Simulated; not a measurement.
**CHSi (doublet): correlated methods under varied settings at scale of all distances = 1.101**

Aim: run CHSi (doublet) at one geometry under a spread of methods and options, and see what each costs and gives.

Method: the settings change from run to run; program: unnamed code, Gaussian basis.

24 further runs of the same task are left out: 2 for a known fault of the program, 18 that didn't finish, 4 set aside as unsound or not needed.

## Step 1: The system

The geometry derives from a PBE0/def2-TZVP stationary point (not a proven minimum). All distances are scaled together.

3 atoms, charge 0, spin multiplicity 2.

Atoms are counted from 1 here; the program's logs count them from 0.

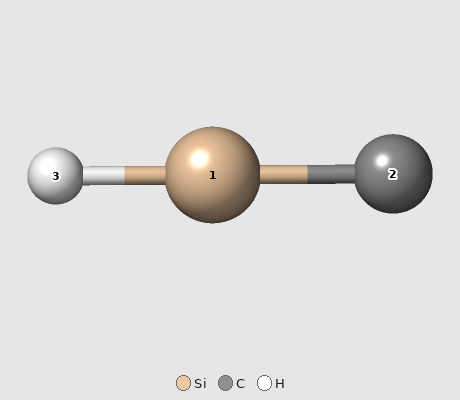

The geometry (silicon light orange, carbon grey, hydrogen white); atoms are numbered from 1 in the order of the file.

## Step 2: BCCD/6-31G

in.yaml

```yaml
crystal:
  periodic: [false, false, false]
  atoms:
    - {symbol: Si, position_ang: [0.000000, 0.000000, 0.083212]}
    - {symbol: C, position_ang: [0.000000, 0.000000, -1.817411]}
    - {symbol: H, position_ang: [0.000000, 0.000000, 1.734198]}
basis:
  gaussian: {orbitals: 6-31G, fitting: {mean_field: def2-universal-jkfit}}
magnetization: {spin_polarized: true, initial_magnetization: 1}
hamiltonian: {xc: {name: PBE0}}
correlation: {method: bccd, electrons: outside_noble_gas}
scf: {lower_state_search: off}
output: {forces: true}
```

On the command line:

```sh
$ dft run in.yaml --threads 1 --pin off --events-out ev --progress --plain --max-ram 2393MiB
```

Log, shortened:

```text
Functional definition: PBE0
  name "PBE0"
  cite "Adamo & Barone, J. Chem. Phys. 110, 6158 (1999) doi:10.1063/1.478522"
  cite "Perdew, Burke & Ernzerhof, Phys. Rev. Lett. 77, 3865 (1996) doi:10.1103/PhysRevLett.77.3865"
  parent pbe
[...]
221 factors; integrals over basis functions are off by at most 9.7e-2 eV
[...]
mean field -8917.56113701 eV, -327.7143272452 hartree, gradient 9.1e-6 eV, S^2 0.790996; 0 other end points of the search recorded, 0 dependent functions left out
6 core orbitals not correlated: weight in the atoms' cores, before any rotation towards them, 1.000 or more for the frozen orbitals, at most 0.000 for the correlated occupied ones
reference -8899.18097139 eV, -327.0388686169 hartree; 5, 4 occupied and 13, 14 virtual orbitals, 221 factors
second order -4.89698679 eV of doubles, -0.21318140 eV of singles
cycle   1  -4.46441886 eV  change    6.4e-1 eV  update   1.4e-1
[...]
cycle  23  -5.02511833 eV  change   -1.1e-7 eV  update   1.3e-7
[...]
Total energy: -8904.20608972 eV, -327.2235383096 hartree
Atom 0 at     0.000000     0.000000     0.083212 Å, force    -0.000000     0.000000    -0.300715 eV/Å
Atom 1 at     0.000000     0.000000    -1.817411 Å, force     0.000000    -0.000000     1.579711 eV/Å
Atom 2 at     0.000000     0.000000     1.734198 Å, force    -0.000000     0.000000    -1.278996 eV/Å
Dipole moment:     0.000000    -0.000000     0.497448 e Å
Checks for a lower state left out: starts, cluster_reference, orbital_swaps, neighbouring_geometries, increment
```

It took 1.9 s on 1 thread of Arm Neoverse V1, shared host.

From the report: ⟨S²⟩ of the determinant 0.791 (pure doublet: 0.75); correlation -5.0251 eV; largest double amplitude 0.20.

## Step 3: CCSD(T)/def2-mTZVP

in.yaml

```yaml
crystal:
  periodic: [false, false, false]
  atoms:
    - {symbol: Si, position_ang: [0.000000, 0.000000, 0.083212]}
    - {symbol: C, position_ang: [0.000000, 0.000000, -1.817411]}
    - {symbol: H, position_ang: [0.000000, 0.000000, 1.734198]}
basis:
  gaussian: {orbitals: def2-mTZVP, point_charges: [{charge: -1.00, position_ang: [2.796, -0.193, 0.722]}]}
magnetization: {spin_polarized: true, initial_magnetization: 1}
hamiltonian: {xc: {name: PBE0}, pseudopotentials: {relativity: none}}
correlation: {method: ccsd_t, electrons: valence}
```

Same command.

Log, shortened:

```text
Functional definition: PBE0
  name "PBE0"
  cite "Adamo & Barone, J. Chem. Phys. 110, 6158 (1999) doi:10.1063/1.478522"
  cite "Perdew, Burke & Ernzerhof, Phys. Rev. Lett. 77, 3865 (1996) doi:10.1103/PhysRevLett.77.3865"
  parent pbe
[...]
391 factors; integrals over basis functions are off by at most 1.3e-3 eV
[...]
mean field -8919.98116698 eV, -327.8032617060 hartree, gradient 5.9e-6 eV, S^2 0.868867; 8 other end points of the search recorded, 0 dependent functions left out
6 core orbitals not correlated: weight in the atoms' cores, before any rotation towards them, 1.000 or more for the frozen orbitals, at most 0.000 for the correlated occupied ones
reference -8902.07114324 eV, -327.1450804734 hartree; 5, 4 occupied and 33, 34 virtual orbitals, 391 factors
second order -6.05617149 eV of doubles, -0.26869325 eV of singles
cycle   1  -5.76619227 eV  change    5.6e-1 eV  update   1.5e-1
[...]
cycle  15  -6.37325130 eV  change   -2.7e-6 eV  update   9.7e-6
perturbative correction -0.50263859 eV, -0.0184716274 hartree
Total energy: -8908.94703312 eV, -327.3977647659 hartree
```

It took 4.5 s on 1 thread of Arm Neoverse V1, shared host.

From the report: ⟨S²⟩ of the determinant 0.869 (pure doublet: 0.75); correlation -6.8759 eV; T1 0.025; largest double amplitude 0.16. The orbitals are Kohn-Sham ones, so correlation energy and T1 don't compare with those on Hartree-Fock orbitals.

## Step 4: MP2 on ROHF/6-31G

in.yaml

```yaml
crystal:
  periodic: [false, false, false]
  atoms:
    - {symbol: Si, position_ang: [0.000000, 0.000000, 0.083212]}
    - {symbol: C, position_ang: [0.000000, 0.000000, -1.817411]}
    - {symbol: H, position_ang: [0.000000, 0.000000, 1.734198]}
basis:
  gaussian: {orbitals: 6-31G}
magnetization: {spin_polarized: false, initial_magnetization: 1}
correlation: {method: mp2, electrons: all}
```

Launched as before.

Log, shortened:

```text
Functional definition: HF
  name "HF"
  cite "Fock, Z. Phys. 61, 126 (1930) doi:10.1007/BF01340294"
  parent pbe
[...]
299 factors; integrals over basis functions are off by at most 1.8e-4 eV
[...]
mean field -8899.45013127 eV, -327.0487600604 hartree, gradient 8.3e-6 eV, S^2 0.750000; 5 other end points of the search recorded, 0 dependent functions left out
unrestricted determinant -8900.33008852 eV, -327.0810978927 hartree, S^2 1.8828
reference -8899.45013127 eV, -327.0487600604 hartree; 11, 10 occupied and 13, 14 virtual orbitals, 299 factors
second order -4.09389709 eV of doubles, -0.01092061 eV of singles
Total energy: -8903.55494898 eV, -327.1996093287 hartree
```

Run time: 0.45 s. Hardware: 1 thread of Arm Neoverse V1, shared host.

## Step 5: MP2 on UHF/def2-SVP

Edit in.yaml of step 4 so:

```diff
@@ -7,4 +7,5 @@
 basis:
-  gaussian: {orbitals: 6-31G}
-magnetization: {spin_polarized: false, initial_magnetization: 1}
+  gaussian: {orbitals: def2-SVP}
+magnetization: {spin_polarized: true, initial_magnetization: 1}
 correlation: {method: mp2, electrons: all}
+output: {forces: true}
```

The command is unchanged.

Log, shortened:

```text
Functional definition: HF
  name "HF"
  cite "Fock, Z. Phys. 61, 126 (1930) doi:10.1007/BF01340294"
  parent pbe
[...]
363 factors; integrals over basis functions are off by at most 1.1e-3 eV
[...]
mean field -8898.25140288 eV, -327.0047076043 hartree, gradient 5.6e-6 eV, S^2 1.973491; 20 other end points of the search recorded, 0 dependent functions left out
reference -8898.25140288 eV, -327.0047076043 hartree; 11, 10 occupied and 26, 27 virtual orbitals, 363 factors
second order -4.18070559 eV of doubles, -0.00000000 eV of singles
[...]
Total energy: -8902.43210847 eV, -327.1583457010 hartree
Atom 0 at     0.000000     0.000000     0.083212 Å, force     0.000000    -0.000000     0.229769 eV/Å
Atom 1 at     0.000000     0.000000    -1.817411 Å, force     0.000000     0.000000     2.259132 eV/Å
Atom 2 at     0.000000     0.000000     1.734198 Å, force    -0.000000     0.000000    -2.488901 eV/Å
Dipole moment:    -0.000000     0.000000     0.805053 e Å
```

Run time: 2.1 s. Hardware: 1 thread of Arm Neoverse V1, shared host.

From the report: ⟨S²⟩ of the determinant 1.973 (pure doublet: 0.75). The determinant is far from a pure spin state, so its energy mixes those of several spin states (harmless only where they are near-degenerate, as at dissociation).

## Step 6: HF/6-31G

in.yaml

```yaml
crystal:
  periodic: [false, false, false]
  atoms:
    - {symbol: Si, position_ang: [0.000000, 0.000000, 0.083212]}
    - {symbol: C, position_ang: [0.000000, 0.000000, -1.817411]}
    - {symbol: H, position_ang: [0.000000, 0.000000, 1.734198]}
basis:
  gaussian: {orbitals: 6-31G}
magnetization: {spin_polarized: false, initial_magnetization: 1}
hamiltonian: {xc: hf}
accuracy: high
output: {orbitals: {seedname: orbitals}}
```

Launched as before.

Log:

```text
Functional definition: HF
  name "HF"
  cite "Fock, Z. Phys. 61, 126 (1930) doi:10.1007/BF01340294"
  parent pbe
  exchange = exact_x
  correlation = 0
515 factors; integrals over basis functions are off by at most 3.5e-9 eV
mean field evaluation 1: about -8898.7006 eV, gradient 1.2e1 eV
mean field evaluation 2: about -8898.7024 eV, gradient 1.2e1 eV
mean field evaluation 4: about -8899.3182 eV, gradient 2.0e0 eV
mean field evaluation 8: about -8899.3880 eV, gradient 5.1e-1 eV
mean field evaluation 16: about -8899.4502 eV, gradient 1.5e-3 eV
mean field evaluation 32: about -8899.3524 eV, gradient 5.0e-1 eV
mean field evaluation 64: about -8899.3861 eV, gradient 5.1e-1 eV
mean field -8899.45020501 eV, -327.0487627703 hartree, gradient 4.7e-8 eV, S^2 0.750000; 1 other end points of the search recorded, 0 dependent functions left out
reference -8899.45020501 eV, -327.0487627703 hartree; 11, 10 occupied and 13, 14 virtual orbitals, 515 factors
Total energy: -8899.45020501 eV, -327.0487627703 hartree
```

It took 0.33 s on 1 thread of Arm Neoverse V1, shared host.

## Step 7: CCSD/6-31G

Edit in.yaml of step 6 so:

```diff
@@ -9,4 +9,4 @@
 magnetization: {spin_polarized: false, initial_magnetization: 1}
-hamiltonian: {xc: hf}
+hamiltonian: {xc: {name: PBE0}}
+correlation: {method: ccsd, electrons: all}
 accuracy: high
-output: {orbitals: {seedname: orbitals}}
```

The command is unchanged.

Log, shortened:

```text
Functional definition: PBE0
  name "PBE0"
  cite "Adamo & Barone, J. Chem. Phys. 110, 6158 (1999) doi:10.1063/1.478522"
  cite "Perdew, Burke & Ernzerhof, Phys. Rev. Lett. 77, 3865 (1996) doi:10.1103/PhysRevLett.77.3865"
  parent pbe
[...]
515 factors; integrals over basis functions are off by at most 3.5e-9 eV
[...]
mean field -8917.55024786 eV, -327.7139270763 hartree, gradient 1.6e-8 eV, S^2 0.750000; 0 other end points of the search recorded, 0 dependent functions left out
[...]
unrestricted determinant -8900.33016601 eV, -327.0811007403 hartree, S^2 1.8828
reference -8899.09495941 eV, -327.0357077349 hartree; 11, 10 occupied and 13, 14 virtual orbitals, 515 factors
second order -5.19388649 eV of doubles, -0.24388764 eV of singles
cycle   1  -4.66732795 eV  change    7.6e-1 eV  update   1.5e-1
[...]
cycle  32  -5.27103813 eV  change    1.3e-9 eV  update   2.2e-9
WARN: the results are in doubt because among natural orbitals full CI differs from the method by -0.189 eV
Total energy: -8904.36599753 eV, -327.2294148133 hartree
In doubt: among natural orbitals full CI differs from the method by -0.189 eV
```

It took 3 s on 1 thread of Arm Neoverse V1, shared host.

From the report: correlation -5.2710 eV; T1 0.011; largest double amplitude 0.20. The orbitals are Kohn-Sham ones, so correlation energy and T1 don't compare with those on Hartree-Fock orbitals. Mind the lines of doubt at the end of the log.

## Step 8: CASCI(5,3)/6-31G

Edit in.yaml of step 7 so:

```diff
@@ -9,4 +9,2 @@
 magnetization: {spin_polarized: false, initial_magnetization: 1}
-hamiltonian: {xc: {name: PBE0}}
-correlation: {method: ccsd, electrons: all}
-accuracy: high
+correlation: {active_space: {window: {electrons: 5, orbitals: 3}, fixed_orbitals: true, states: [{multiplicity: 2, weights: [1, 1]}]}}
```

Same command.

Log:

```text
Functional definition: HF
  name "HF"
  cite "Fock, Z. Phys. 61, 126 (1930) doi:10.1007/BF01340294"
  parent pbe
  exchange = exact_x
  correlation = 0
503 factors; integrals over basis functions are off by at most 6.6e-8 eV
mean field evaluation 1: about -8898.7009 eV, gradient 1.2e1 eV
mean field evaluation 2: about -8898.7026 eV, gradient 1.2e1 eV
mean field evaluation 4: about -8899.3183 eV, gradient 2.0e0 eV
mean field evaluation 8: about -8899.3880 eV, gradient 5.1e-1 eV
mean field evaluation 16: about -8899.4502 eV, gradient 1.5e-3 eV
mean field evaluation 32: about -8895.8120 eV, gradient 2.7e1 eV
mean field evaluation 64: about -8898.0275 eV, gradient 5.2e0 eV
mean field evaluation 96: about -8899.2581 eV, gradient 2.3e0 eV
mean field -8899.45020499 eV, -327.0487627693 hartree, gradient 8.1e-6 eV, S^2 0.750000; 5 other end points of the search recorded, 0 dependent functions left out
reference -8899.45020499 eV, -327.0487627693 hartree; 11, 10 occupied and 13, 14 virtual orbitals, 503 factors
state -8899.45020499 eV, -327.0487627693 hartree
state -8897.93450223 eV, -326.9930617201 hartree
Total energy: -8898.69235361 eV, -327.0209122447 hartree
```

Run time: 0.51 s. Hardware: 1 thread of Arm Neoverse V1, shared host.

From the report: 1 determinant; active occupations (of the averaged states) 2.00, 1.50, 1.50.

## Step 9: NEVPT2(9,6)/6-31G

Edit in.yaml of step 8 so:

```diff
@@ -9,2 +9,3 @@
 magnetization: {spin_polarized: false, initial_magnetization: 1}
-correlation: {active_space: {window: {electrons: 5, orbitals: 3}, fixed_orbitals: true, states: [{multiplicity: 2, weights: [1, 1]}]}}
+correlation: {method: sc_nevpt2, electrons: valence, active_space: {window: {electrons: 9, orbitals: 6}}}
+output: {forces: true}
```

Launched as before.

Log, shortened:

```text
Functional definition: HF
  name "HF"
  cite "Fock, Z. Phys. 61, 126 (1930) doi:10.1007/BF01340294"
  parent pbe
[...]
299 factors; integrals over basis functions are off by at most 1.8e-4 eV
[...]
mean field -8899.45013127 eV, -327.0487600604 hartree, gradient 8.3e-6 eV, S^2 0.750000; 5 other end points of the search recorded, 0 dependent functions left out
reference -8899.45013127 eV, -327.0487600604 hartree; 11, 10 occupied and 13, 14 virtual orbitals, 299 factors
state -8900.60070912 eV, -327.0910430163 hartree
state -8900.60070912 eV, -327.0910430163 hartree; corrected -8903.19776159 eV, -327.1864829341 hartree
[...]
Total energy: -8903.19776159 eV, -327.1864829341 hartree
Atom 0 at     0.000000     0.000000     0.083212 Å, force    -0.000000    -0.000000    -1.352247 eV/Å
Atom 1 at     0.000000     0.000000    -1.817411 Å, force    -0.000000     0.000000     3.267556 eV/Å
Atom 2 at     0.000000     0.000000     1.734198 Å, force     0.000000     0.000000    -1.915309 eV/Å
Dipole moment:    -0.000000     0.000000     0.486803 e Å
```

It took 0.96 s on 1 thread of Arm Neoverse V1, shared host.

From the report: 17 determinants; active occupations 2.00, 2.00, 1.99, 1.80, 1.00, 0.21.

## Step 10: CCSDT(Q)/B on UHF/6-31G

in.yaml

```yaml
crystal:
  periodic: [false, false, false]
  atoms:
    - {symbol: Si, position_ang: [0.000000, 0.000000, 0.083212]}
    - {symbol: C, position_ang: [0.000000, 0.000000, -1.817411]}
    - {symbol: H, position_ang: [0.000000, 0.000000, 1.734198]}
basis:
  gaussian: {orbitals: 6-31G}
magnetization: {spin_polarized: true, initial_magnetization: 1}
correlation: {method: ccsdt_q_b, electrons: outside_noble_gas}
```

The command is unchanged.

Log, shortened:

```text
Functional definition: HF
  name "HF"
  cite "Fock, Z. Phys. 61, 126 (1930) doi:10.1007/BF01340294"
  parent pbe
[...]
503 factors; integrals over basis functions are off by at most 6.6e-8 eV
[...]
mean field -8900.40508781 eV, -327.0838540659 hartree, gradient 2.6e-6 eV, S^2 2.474415; 18 other end points of the search recorded, 0 dependent functions left out
determinant -8900.40508781 eV, -327.0838540659 hartree, with singles and doubles -8903.39918899 eV, -327.1938852545 hartree
determinant -8900.33016597 eV, -327.0811007391 hartree, with singles and doubles -8904.17041468 eV, -327.2222272760 hartree
determinant -8900.20032954 eV, -327.0763293383 hartree, with singles and doubles -8904.24285582 eV, -327.2248894388 hartree
determinant -8900.20030577 eV, -327.0763284648 hartree, with singles and doubles -8904.24401357 eV, -327.2249319854 hartree
[...]
determinant -8900.20032954 eV, -327.0763293383 hartree, with singles and doubles -8904.30852164 eV, -327.2273026133 hartree
determinant -8900.20030577 eV, -327.0763284648 hartree, with singles and doubles -8904.30858552 eV, -327.2273049609 hartree
determinant -8899.54029546 eV, -327.0520735330 hartree, with singles and doubles -8904.33065968 eV, -327.2281161710 hartree
[...]
6 core orbitals not correlated: weight in the atoms' cores, before any rotation towards them, 1.000 or more for the frozen orbitals, at most 0.000 for the correlated occupied ones
reference -8899.54029546 eV, -327.0520735330 hartree; 5, 4 occupied and 13, 14 virtual orbitals, 503 factors
second order -3.34372039 eV of doubles, -0.00000000 eV of singles
cycle   1  -3.65769507 eV  change   -3.1e-1 eV  update   1.6e-1
[...]
cycle  27  -5.08542735 eV  change    3.5e-8 eV  update   5.9e-7
perturbative correction -0.06139942 eV, -0.0022563870 hartree
Total energy: -8904.68712222 eV, -327.2412159280 hartree
```

Wall time 9 s (1 thread of Arm Neoverse V1, shared host).

From the report: ⟨S²⟩ of the determinant 1.280 (pure doublet: 0.75); correlation -5.1468 eV; T1 0.128; largest double amplitude 0.19. The determinant is far from a pure spin state, so its energy mixes those of several spin states (harmless only where they are near-degenerate, as at dissociation).

## Step 11: The runs in one table

Where basis and cores are those of an earlier FCI/6-31G run (-8904.6922 eV), and the state is the same kind, the miss against it is given. † marks a result that the program doubts.

```tsv
level	correlated	functions	energy (eV)	from FCI (meV)	time
BCCD/6-31G (on PBE0 orbitals)	outside noble gas	24	-8904.2061	486.1	1.9 s
CCSD(T)/def2-mTZVP (beside a point charge, on PBE0 orbitals)	valence	44	-8908.9470		4.5 s
MP2 on ROHF/6-31G	all	24	-8903.5549		0.45 s
MP2 on UHF/def2-SVP	all	37	-8902.4321		2.1 s
HF/6-31G		24	-8899.4502	5242.0	0.33 s
CCSD/6-31G (on PBE0 orbitals) †	all	24	-8904.3660		3 s
CASCI(5,3)/6-31G (mean of several states)		24	-8898.6924		0.51 s
NEVPT2(9,6)/6-31G	valence	24	-8903.1978		0.96 s
CCSDT(Q)/B on UHF/6-31G	outside noble gas	24	-8904.6871	5.1	9 s
```

## Step 12: Results

| quantity | value |
| --- | --- |
| runs | 9 |
| quickest | HF/6-31G, 0.33 s |
| slowest | CCSDT(Q)/B on UHF/6-31G, 9 s |

What this shows: Total energies in different bases, with other cores or another treatment of relativity can't be set against each other. CCSDT(Q)/B on UHF/6-31G took 27 times as long as HF/6-31G; the jobs differ in more than the method. Among the correlated runs with a miss given, it spans +5 to +486 meV. Hartree-Fock, CASSCF and CASCI lack dynamic correlation by design. Cores frozen from Kohn-Sham orbitals shift the total energy.
